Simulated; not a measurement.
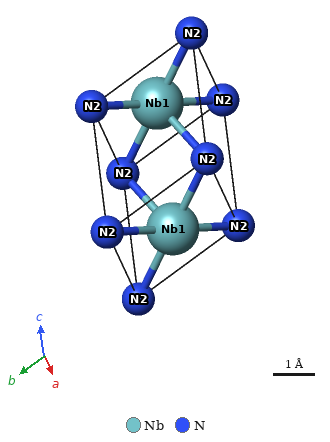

**Figure 1.** The structure (ball-and-stick view of the reduced cell, seen at an oblique angle; atoms are numbered from 1 in the order of the input).

Single-point calculation of NbN

- system: NbN (2 atoms in the cell)
- method: DFT PBE, scalar-relativistic, plane waves, PAW, no spin polarisation

The structure derives from an entry of the Crystallography Open Database. Figures and captions count atoms from 1; the log counts them from 0 in places.

**Log**
```
Engine: dft, x86_64-unknown-linux-gnu
Pseudopotentials: kind: paw
Pseudopotential: Nb, paw, valence charge 13, recommended cutoff 420 eV (normal), Nb.paw
Pseudopotential: N, paw, valence charge 5, recommended cutoff 420 eV (normal), N.paw
Functional definition: PBE
  parameter kappa = 0.804
  parameter beta = 0.06672455060314922
  exchange = pbe_x(kappa = kappa, mu = beta*pi^2/3)
  correlation = pbe_c(beta = beta)
Crystal: 2 atoms, lattice volume = 20.744 Å³
Basis set: ecut = 520 eV, 545 PW (Γ), exchange–correlation on 48×48×48 points (8 copies of the dense FFT grid, shifted against one another)
Bands: 13, of which v1, the nominal top of the filled ones, is band 9 counted from 1 (8 counted from 0)
Symmetry: 16 space group operations
Space group: I4/mmm (ITA 139), of the structure as read, at distance tolerance 2.7e-5 Å
k-points: 641 of 8000
Non-local potential: Nb, projectors of the file, l = 0: 3, l = 1: 2, l = 2: 2, l = 3: 1
Non-local potential: N, projectors of the file, l = 0: 2, l = 1: 2, l = 2: 1
PAW form: soft (Blöchl's): semilocal exchange-correlation on the pseudo side does not see the compensation charge
PAW one-centre angular grid: Nb, 590 points (default); XC on 64 Gauss nodes
PAW one-centre angular grid: N, 110 points (default); XC on 64 Gauss nodes
Initial density: superposition of atomic densities (neutral atoms: chi_scale 0, normalization atom), corrected by the library's trained network
Initial wavefunctions: pseudopotential atomic-orbital guess
Functional: x = pbe(κ = 0.804, μ = 0.2195149727645171), c = pbe(β = 0.06672455060314922)
SCF iter   1: F=—  HF=-4938.166982 eV  |F-HF|=—  |Δ(HF+E_count)|=         —  Δρ=2.27e-3  dr2=4.28e-4  ethr=1.77e-3  ⟨swp⟩=5.0  Hψ=99113  notcnv=0  defer=8
automatic band count: the SCF goes on with 17 bands, as 13 were too few: the levels above may hold too much charge
preconditioner: auto → none  [metal: Δε(μ)=0.006 eV  Ē_g=15.281 eV  σ=0.150 eV  W_gap=0.02  n_scr=8 (ndim 8)  ℏωp=25.8 eV  f_vac=0.000  D(μ)=0.91/eV (n_scr^D=8)  sad-step TF]
SCF iter   2: F=—  HF=-4938.167032 eV  |F-HF|=—  |Δ(HF+E_count)|=   5.05e-5  Δρ=1.28e-3  dr2=1.63e-4  ethr=2.38e-6  ⟨swp⟩=2.6  Hψ=20450  notcnv=0  defer=8
SCF iter   3: F=—  HF=-4938.167111 eV  |F-HF|=—  |Δ(HF+E_count)|=   7.86e-5  Δρ=1.27e-4  dr2=2.18e-6  ethr=9.07e-7  ⟨swp⟩=2.7  Hψ=13331  notcnv=0  defer=8
SCF iter   4: F=—  HF=-4938.167111 eV  |F-HF|=—  |Δ(HF+E_count)|=   2.08e-7  Δρ=2.34e-5  dr2=2.73e-8  ethr=1.21e-8  ⟨swp⟩=2.2  Hψ=13137  notcnv=0  defer=8
iter 5 did not close the SCF: its close was put off for the readings that it lacked (scf_convergence_deferred on its scf_iter line)
SCF iter   5: F=-4938.167111 eV  HF=-4938.167111 eV  |F-HF|=1.37e-10  |Δ(HF+E_count)|=   7.17e-8  Δρ=4.08e-6  dr2=1.35e-9  ethr=1.51e-10  ⟨swp⟩=2.5  Hψ=15149  notcnv=0  defer=8
SCF iter   6: F=-4938.167111 eV  HF=-4938.167111 eV  |F-HF|=7.28e-12  |Δ(HF+E_count)|=  6.41e-10  Δρ=5.88e-7  dr2=3.16e-11  ethr=7.50e-12  ⟨swp⟩=7.1  Hψ=56659  notcnv=0
SCF 1 converged in 6 iterations: F = -4938.167111 eV  dr2 = 3.16e-11
  greatest PAW one-centre occupation: 0.998 electrons in one spin orbital (limit 2), on the Nb atom at site 0 (counted from 0), in its partial waves of l = 0
```

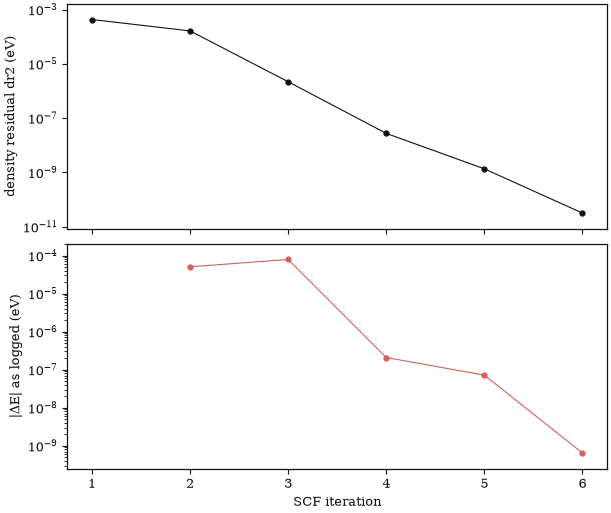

**Figure 2.** Convergence of the self-consistent field: density residual dr2 and size of the energy change against the SCF iteration. The residual falls at every step.

```
SCF converged after 6 iterations
Free energy (F): -4938.167111 eV
Harris-Foulkes:  -4938.167111 eV  (|F-HF|=7.28e-12)
Internal energy: -4938.156907 eV  (E = F + TS)
E sigma→0 (E₀):  -4938.162009 eV
Entropy (-TS):   -0.010204 eV (-5.102 meV/atom)
Fermi energy:    21.092093 eV
--- Per-component energies (eV) ---
  E_band       = -1.739945
  E_kinetic    = 530.916960
  E_local      = -708.047143  (includes V_loc(G=0)·N_el)
  E_nonlocal   = 164.032912
  E_hartree    = 214.980579
  E_xc         = -237.952302
  E_vxc        = -292.585655  (∫ρ·V_xc dr)
  E_paw        = -3200.294501  (= ΣΔE_a)
  E_vpaw       = -126.018217  (= ΣTr[D̂ρ^β])
  E_aug_tail   = 0.000014  (compensation charges beyond the density's cutoff)
  E_ewald      = -1701.793426
  E_smearing   = -0.010204  (= −TS)
  E_closure    = 0.000000  (closes the sum)
  Σ components = -4938.167111   (vs F -4938.167111, Δ=0.00e0)
--- Forces (eV/Å), atoms counted from 1 ---
  atom   1  Nb     0.00000000     0.00000000    -0.00000000
  atom   2  N     -0.00000000     0.00000000    -0.00000000
  max |Σ_I F_I| component: 2.37e-29 eV/Å
--- Stress (GPa, compression-positive) ---
       19.609809       0.000000       0.000000
        0.000000      19.609809       0.000000
        0.000000       0.000000       3.603835
  P = ⅓ Tr σ = 14.2745 GPa (142.745 kbar)
--- Band table (eV; the first three rows and the last of 641) ---
  k-point 0: bands = ["-35.2623", "-10.9059", "-10.9059", "-10.9048", "3.3415", "17.6102", "17.7382", "17.7382", "18.8352", "19.1453", "19.1453", "20.7490", "21.1299", "24.5964", "30.4621", "43.9426", "43.9426"]
  k-point 1: bands = ["-35.2587", "-10.9364", "-10.9081", "-10.9077", "3.3994", "17.3223", "17.4333", "17.4881", "18.9906", "19.2390", "19.2968", "21.0199", "21.4102", "24.7487", "30.6342", "43.3605", "43.6456"]
  k-point 2: bands = ["-35.2481", "-11.0250", "-10.9167", "-10.9131", "3.5681", "16.6493", "16.8540", "16.9374", "19.2739", "19.4581", "19.5867", "21.6950", "22.1082", "25.1663", "31.1224", "42.1171", "42.8058"]
  k-point 640: bands = ["-35.0739", "-11.8369", "-11.2422", "-11.2422", "4.0092", "15.1426", "15.9350", "17.1354", "17.1354", "22.7547", "23.9999", "23.9999", "25.2404", "30.7644", "31.0343", "37.6851", "37.6851"]
```

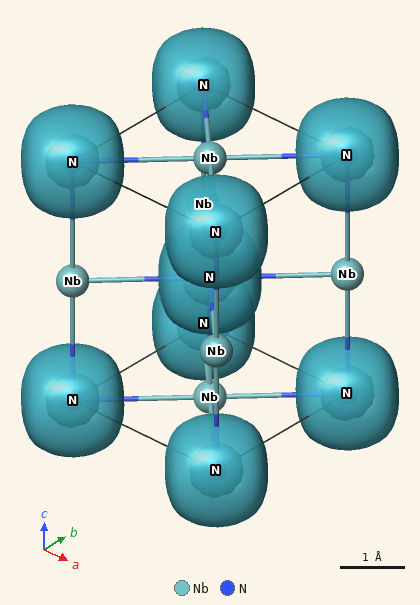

**Figure 3.** Isosurface of the ELF at 0.65 (cyan), seen at an oblique angle. Core shells and regions of very low density are left out. Sticks mark near contacts. The outline is the cell set on symmetry axes. Profiles from the grid: Nb–N (2.16 Å): the ELF peaks at about 0.80 in the valence shell of N, 0.6 Å from its nucleus, and drops to about 0.15 between the two atoms; no shared pair; the contact is polar. Nb–N (2.22 Å): the ELF is about 0.15 at the midpoint; a polar contact without a shared pair, in a metal. In a PAW calculation such maps are meaningful between the atoms, not at the nuclei.

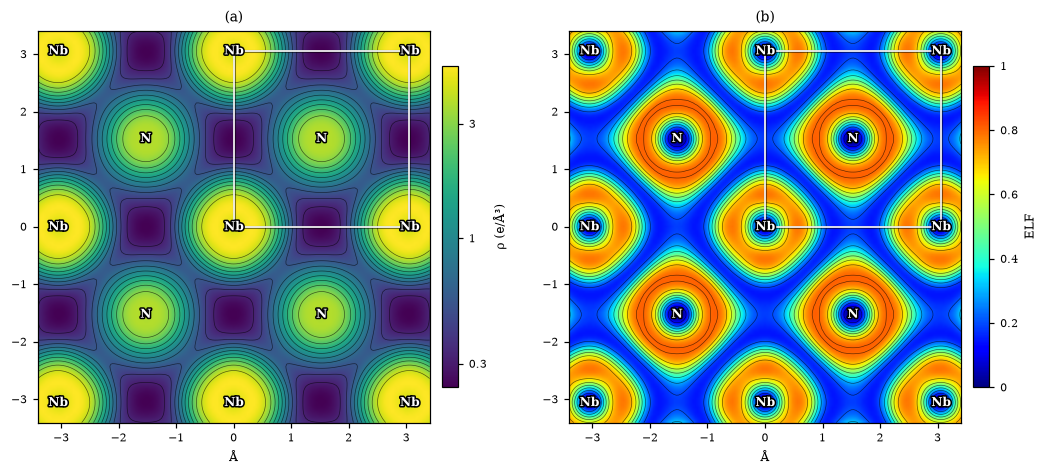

**Figure 4.** (a) valence electron density; (b) electron localisation function on the (001) plane of the conventional cell. The section cuts through Nb and N sites. Nb–N (2.16 Å): ρ at the midpoint is about 0.59 e/Å³; the ELF peaks at about 0.80 in the valence shell of N, 0.6 Å from its nucleus, and drops to about 0.15 between the two atoms; no shared pair; the contact is polar. Away from the nuclei the density in this plane falls to 0.24 e/Å³ at its lowest. The strong features right at Nb lie inside the PAW spheres (semicore, d or f shells) and say nothing about bonding.

This output came from the following input.

**The input**
```yaml
crystal:
  lattice:
    - [0.0, 2.1614735543, 2.2200494876]
    - [2.1614735543, 0.0, 2.2200494876]
    - [2.1614735543, 2.1614735543, 0.0]
  atoms:
    - { symbol: Nb, position: [0.5, 0.5, 0.5] }
    - { symbol: "N", position: [0.0, 0.0, 0.0] }
basis:
  ecutwfc: 520.0
kpoints:
  mp_grid: { grid: [20, 20, 20] }
hamiltonian:
  xc: pbe
scf:
  occupations: { method: gaussian, width: 0.15 }
output:
  forces: true
  stress: true
  eigenvalues: true
  write_density: true
  write_potential: true
  elf: true
  volumetric_format: npy
```

Launch command:
```bash
dft run input.yaml --threads 1 --pin off --max-ram 2048MiB --backend cpu --events-out ev --progress --plain --runs-dir out
```

**Summary**

```csv
quantity,value
outcome,converged
space group (tolerance 0.01 Å),I4/mmm (139)
electrons treated,18
free energy,−4938.1671 eV
Fermi energy,21.092 eV
gap on the k-point mesh,none (metallic)
pressure,14.27 GPa
largest force (length of the vector),under 0.001 eV/Å
hardware,"1 thread of AMD EPYC (Zen 5), 64 GiB of memory available, shared host"
wall time,7.6 s
peak memory,0.58 GiB
```
